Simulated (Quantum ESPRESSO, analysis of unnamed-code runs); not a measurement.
# Vibrations at H_i in BaWO4 (I4_1/a) from displaced atoms (Quantum ESPRESSO)

Aim: the highest vibrational modes at H_i in BaWO4 (I4_1/a), charge +1, from forces under small displacements. Model: a cell of 48 host atoms with 1 H put in.

Main program and level: Quantum ESPRESSO 7.5; Quantum ESPRESSO plane-wave DFT, PBEsol, GBRV 1.5 PBEsol potentials; relaxation and finite-displacement force constants of a defect supercell.

### Step 1. Set-up

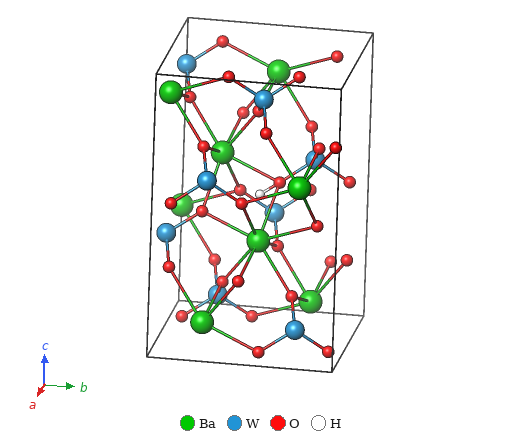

Start, viewed slightly off an axis; barium green, tungsten blue, oxygen red, hydrogen white.

The cell holds 49 atoms: 8 Ba, 8 W, 32 O and 1 H. Its edges and angles: a = 7.943 Å, b = 7.943 Å, c = 12.576 Å, α = 90.0°, β = 90.0°, γ = 90.0°. It derives from BaWO4. Nearest the centre at fractional (0.332, 0.473, 0.628): H49 at 0.03 Å, O30 at 0.99 Å, Ba8 at 2.08 Å, Ba1 at 2.43 Å, O33 at 2.56 Å, O37 at 2.61 Å, W10 at 2.77 Å, O18 at 2.94 Å. The cell carries charge +1.

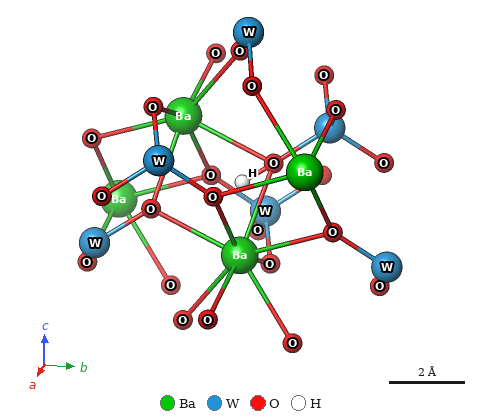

The atoms within 5 Å of the centre.

The host's cell was relaxed beforehand at this level; the supercell's shortest repeat is 7.9 Å, and it is sampled at the zone centre.

### Step 2. Relaxation

Harmonic modes want a structure without forces; the start is slightly displaced and has no symmetry.

pw.in reads:

```
&CONTROL
  calculation = 'relax'
  prefix = 'pwscf'
  outdir = './tmp'
  pseudo_dir = './pseudo'
  tprnfor = .true.
  disk_io = 'low'
  nstep = 90
  forc_conv_thr = 0.00047
  etot_conv_thr = 0.0001
/
&SYSTEM
  ibrav = 0
  nat = 49
  ntyp = 4
  ecutwfc = 45
  ecutrho = 360
  nbnd = 200
  occupations = 'smearing'
  smearing = 'fd'
  degauss = 0.00073499
  tot_charge = 1
  nosym = .true.
/
&ELECTRONS
  conv_thr = 5d-08
  electron_maxstep = 100
  mixing_beta = 0.5
/
&IONS
  ion_dynamics = 'bfgs'
/
ATOMIC_SPECIES
Ba   137.3270 ba_pbesol_v1.uspp.F.UPF
W    183.8400 w_pbesol_v1.2.uspp.F.UPF
O     15.9990 o_pbesol_v1.2.uspp.F.UPF
H      1.0080 h_pbesol_v1.4.uspp.F.UPF
CELL_PARAMETERS angstrom
   5.6164791745    5.6164791745    0.0000000000
  -5.6164791745    5.6164791745    0.0000000000
   0.0000000000    0.0000000000   12.5759294752
ATOMIC_POSITIONS crystal
Ba     0.2504005744    0.2503972890    0.7496730208
Ba     0.2482035953    0.7505821099    0.2488172088
Ba     0.7518699778    0.2517093515    0.2494129183
Ba     0.7498255586    0.7514826686    0.7504256787
Ba    -0.0011017407   -0.0013832718    0.4999651097
Ba    -0.0008665278    0.4972765174   -0.0005458234
Ba     0.4957391984    0.0008168173   -0.0021967383
Ba     0.4979935772    0.4986214379    0.5003235519
W      0.2499596991    0.2495410621    0.2469981228
W      0.2492158871    0.7506545808    0.7501351498
W      0.7473187530    0.2514053054    0.7488328667
W      0.7503365917    0.7524967633    0.2490368092
W      0.0011375474    0.0012244035   -0.0006960922
W     -0.0000016529    0.5002966709    0.5000760760
W      0.4984657885    0.0017375602    0.5016207431
W      0.4990815928    0.5032135711    0.0001423601
O      0.1821137606    0.0542001653    0.9212129486
O      0.1787971114    0.5523732888    0.4209916090
O      0.6809589206    0.0518363251    0.4202244208
O      0.6831110366    0.5517022322    0.9194978603
O      0.3193534983    0.4484377517    0.9204555597
O      0.3173420150    0.9501394483    0.4200697460
O      0.8224303656    0.4496568041    0.4187251156
O      0.8195036324    0.9512526717    0.9179272915
O      0.4295506741    0.3011608893    0.3311955509
O      0.4307827368    0.7993147591    0.8292566196
O      0.9319994379    0.3030408596    0.8291857115
O      0.9303643940    0.8015486588    0.3295521908
O      0.2989211842    0.0684766848    0.1702900174
O      0.3016371623    0.5718504513    0.6710827341
O      0.8015325917    0.0706256835    0.6698983787
O      0.8020700584    0.5682887428    0.1709995918
O      0.4480668338    0.1824858271    0.5776826268
O      0.4462032206    0.6826103875    0.0786228473
O      0.9525443132    0.1830775642    0.0787041985
O      0.9487687952    0.6814065578    0.5802842843
O      0.0501617500    0.3196614911    0.5805341063
O      0.0499862418    0.8176263293    0.0796017964
O      0.5493113133    0.3182456835    0.0800061646
O      0.5508246831    0.8221446492    0.5799261389
O      0.1986577173    0.4293905942    0.1701622873
O      0.1951491600    0.9314559544    0.6707365386
O      0.6976158235    0.4342720025    0.6682210948
O      0.6992091705    0.9281595284    0.1712329050
O      0.0678235610    0.1971006062    0.3311861684
O      0.0715382360    0.6973146292    0.8293695254
O      0.5681852615    0.1982389984    0.8310065849
O      0.5689076050    0.6999842913    0.3287500322
H      0.3294207513    0.4717168124    0.6290813754
K_POINTS gamma
```

Command:

```console
$ OMP_NUM_THREADS=1 mpirun -n 4 pw.x -in pw.in > pw.out
```

The program printed:

```text
[shortened: banners, details of potentials and solvers, and blank lines are left out]
     gamma-point specific algorithms are used
     one sub-group per band group will be used
     scalapack distributed-memory algorithm (size of sub-group:  2*  2 procs)
     bravais-lattice index     =            0
     lattice parameter (alat)  =      15.0099  a.u.
     unit-cell volume          =    5354.2050 (a.u.)^3
     number of atoms/cell      =           49
     number of atomic types    =            4
     number of electrons       =       384.00
     number of Kohn-Sham states=          200
     kinetic-energy cutoff     =      45.0000  Ry
     charge density cutoff     =     360.0000  Ry
     scf convergence threshold =      5.0E-08
     mixing beta               =       0.5000
     number of iterations used =            8  plain     mixing
     energy convergence thresh.=      1.0E-04
     force convergence thresh. =      4.7E-04
     Exchange-correlation= SLA  PW   PSX  PSC
                           (   1   4  10   8   0   0   0)
     nstep                     =           90
     crystal axes: (cart. coord. in units of alat)
               a(1) = (   0.707107   0.707107   0.000000 )
               a(2) = (  -0.707107   0.707107   0.000000 )
               a(3) = (   0.000000   0.000000   1.583292 )
     PseudoPot. # 1 for Ba read from file:
     ba_pbesol_v1.uspp.F.UPF
     Pseudo is Ultrasoft + core correction, Zval = 10.0
[...]
PseudoPot. # 2 for W  read from file:
     w_pbesol_v1.2.uspp.F.UPF
     Pseudo is Ultrasoft + core correction, Zval = 14.0
[...]
PseudoPot. # 3 for O  read from file:
     o_pbesol_v1.2.uspp.F.UPF
     Pseudo is Ultrasoft + core correction, Zval =  6.0
[...]
PseudoPot. # 4 for H  read from file:
     h_pbesol_v1.4.uspp.F.UPF
     Pseudo is Ultrasoft, Zval =  1.0
     atomic species   valence    mass     pseudopotential
     Ba               10.00   137.32700     Ba( 1.00)
     W                14.00   183.84000     W ( 1.00)
     O                 6.00    15.99900     O ( 1.00)
     H                 1.00     1.00800     H ( 1.00)
     No symmetry found
     site n.     atom                  positions (alat units)
         1        Ba     tau(   1) = (   0.0000023   0.3541176   1.1869511  )
         2        Ba     tau(   2) = (  -0.3552353   0.7062481   0.3939502  )
         3        Ba     tau(   3) = (   0.3536670   0.7096377   0.3948934  )
         4        Ba     tau(   4) = (  -0.0011718   1.0615852   1.1881428  )
[...]
number of k points=     1  Fermi-Dirac smearing, width (Ry)=  0.0007
                       cart. coord. in units 2pi/alat
        k(    1) = (   0.0000000   0.0000000   0.0000000), wk =   2.0000000
     Dense  grid:   308774 G-vectors     FFT dimensions: (  96,  96, 144)
     Smooth grid:   109143 G-vectors     FFT dimensions: (  72,  72, 108)
     Check: negative core charge=   -0.000001
     starting charge     384.0869, renormalised to     384.0000
     Self-consistent Calculation
     iteration #  1     ecut=    45.00 Ry     beta= 0.50
     total energy              =   -2862.44954073 Ry
     estimated scf accuracy    <      20.37744216 Ry
     iteration #  2     ecut=    45.00 Ry     beta= 0.50
     total energy              =   -2866.97830169 Ry
     estimated scf accuracy    <      26.22140608 Ry
     iteration #  3     ecut=    45.00 Ry     beta= 0.50
     total energy              =   -2871.04821932 Ry
     estimated scf accuracy    <       0.46742724 Ry
[...]
estimated scf accuracy    <       0.00047331 Ry
     iteration #  9     ecut=    45.00 Ry     beta= 0.50
     total energy              =   -2871.21270186 Ry
     estimated scf accuracy    <       0.00027804 Ry
     iteration # 10     ecut=    45.00 Ry     beta= 0.50
     total energy              =   -2871.21272865 Ry
     estimated scf accuracy    <       0.00005331 Ry
[... 504 further cycles ...]
     iteration #  9     ecut=    45.00 Ry     beta= 0.50
     End of self-consistent calculation
          k = 0.0000 0.0000 0.0000 ( 13588 PWs)   bands (ev):
   -67.5926 -67.2889 -66.9551 -66.9304 -66.9196 -66.8921 -66.8749 -66.8712
   -32.0685 -32.0382 -32.0175 -31.7637 -31.7435 -31.7207 -31.4134 -31.4043
   -31.3972 -31.3865 -31.3834 -31.3803 -31.3752 -31.3720 -31.3710 -31.3501
   -31.3458 -31.3362 -31.3298 -31.3287 -31.3259 -31.3245 -31.3205 -31.3175
[...]
the Fermi energy is     8.6675 ev
!    total energy              =   -2871.38001075 Ry
     estimated scf accuracy    <          1.7E-10 Ry
     smearing contrib. (-TS)   =       0.00000000 Ry
     internal energy E=F+TS    =   -2871.38001075 Ry
     The total energy is F=E-TS. E is the sum of the following terms:
     one-electron contribution =   -1069.32549480 Ry
     hartree contribution      =     710.30011334 Ry
     xc contribution           =    -778.75334822 Ry
     ewald contribution        =   -1733.60128107 Ry
     convergence has been achieved in   9 iterations
     Forces acting on atoms (cartesian axes, Ry/au):
     atom    1 type  1   force =     0.00011870   -0.00001528    0.00008289
     atom    2 type  1   force =     0.00002735   -0.00003278    0.00010160
     atom    3 type  1   force =    -0.00007464   -0.00005452   -0.00011001
     atom    4 type  1   force =     0.00008526   -0.00008403   -0.00016662
[...]
Total force =     0.001864     Total SCF correction =     0.000036
     Energy error            =      8.1E-06 Ry
     Gradient error          =      6.0E-04 Ry/Bohr
     number of scf cycles    =  54
     number of bfgs steps    =  53
     energy             old  =   -2871.3800026084 Ry
     energy             new  =   -2871.3800107533 Ry
     CASE: energy            _new < energy            _old
     new trust radius        =       0.0038033880 bohr
     new conv_thr            =       0.0000000005 Ry
ATOMIC_POSITIONS (crystal)
Ba               0.2622758942        0.2222420780        0.7631788025
Ba               0.2599794054        0.7528780010        0.2465228727
Ba               0.7461194565        0.2459547597        0.2479017928
Ba               0.7531469186        0.7612826440        0.7472904915
[...]
Check: negative core charge=   -0.000001
     Self-consistent Calculation
     iteration #  1     ecut=    45.00 Ry     beta= 0.50
     total energy              =   -2871.38001473 Ry
     estimated scf accuracy    <       0.00001071 Ry
     iteration #  2     ecut=    45.00 Ry     beta= 0.50
     total energy              =   -2871.38001552 Ry
     estimated scf accuracy    <       0.00000175 Ry
     iteration #  3     ecut=    45.00 Ry     beta= 0.50
     total energy              =   -2871.38001580 Ry
     estimated scf accuracy    <       0.00000073 Ry
[...]
estimated scf accuracy    <          2.9E-09 Ry
     iteration #  7     ecut=    45.00 Ry     beta= 0.50
     total energy              =   -2871.38001593 Ry
     estimated scf accuracy    <          3.6E-09 Ry
     iteration #  8     ecut=    45.00 Ry     beta= 0.50
     total energy              =   -2871.38001593 Ry
     estimated scf accuracy    <          9.1E-10 Ry
     iteration #  9     ecut=    45.00 Ry     beta= 0.50
     End of self-consistent calculation
          k = 0.0000 0.0000 0.0000 ( 13588 PWs)   bands (ev):
   -67.5905 -67.2897 -66.9559 -66.9305 -66.9193 -66.8916 -66.8751 -66.8712
   -32.0668 -32.0364 -32.0157 -31.7643 -31.7443 -31.7213 -31.4140 -31.4053
   -31.3980 -31.3865 -31.3836 -31.3800 -31.3751 -31.3718 -31.3707 -31.3495
   -31.3452 -31.3357 -31.3300 -31.3288 -31.3259 -31.3246 -31.3205 -31.3175
[...]
the Fermi energy is     8.6674 ev
!    total energy              =   -2871.38001593 Ry
     estimated scf accuracy    <          1.2E-10 Ry
     smearing contrib. (-TS)   =       0.00000000 Ry
     internal energy E=F+TS    =   -2871.38001593 Ry
     The total energy is F=E-TS. E is the sum of the following terms:
     one-electron contribution =   -1069.36306546 Ry
     hartree contribution      =     710.31978714 Ry
     xc contribution           =    -778.75342268 Ry
     ewald contribution        =   -1733.58331493 Ry
     convergence has been achieved in   9 iterations
     Forces acting on atoms (cartesian axes, Ry/au):
     atom    1 type  1   force =     0.00016516   -0.00000159    0.00012686
     atom    2 type  1   force =     0.00006911   -0.00002984    0.00023134
     atom    3 type  1   force =    -0.00007627   -0.00002997   -0.00018188
     atom    4 type  1   force =     0.00007750   -0.00010083   -0.00015078
[...]
Total force =     0.001528     Total SCF correction =     0.000030
     Energy error            =      5.2E-06 Ry
     Gradient error          =      4.4E-04 Ry/Bohr
     bfgs converged in  55 scf cycles and  54 bfgs steps
     (criteria: energy <  1.0E-04 Ry, force <  4.7E-04 Ry/Bohr)
     End of BFGS Geometry Optimization
     Final energy             =   -2871.3800159298 Ry
Begin final coordinates
ATOMIC_POSITIONS (crystal)
Ba               0.2622758942        0.2222420780        0.7631788025
Ba               0.2599794054        0.7528780010        0.2465228727
Ba               0.7461194565        0.2459547597        0.2479017928
Ba               0.7531469186        0.7612826440        0.7472904915
[...]
End final coordinates
   JOB DONE.
```

The job ended after 57 min (4 MPI ranks of Arm Neoverse V1, shared host; peak memory 2.6 GiB; 3.8 h of CPU time).

(Continued in part 2 of 2.)

[Logs are printed without paths, hosts, clocks, repeated set-up lines and the standing remarks that a program may print on its own settings, such as how far it seeks lower states.]

[Hosts, paths, dates, database ids (printed as entryN), source tags and the programs' standing remarks are cut or masked in the printed files.]
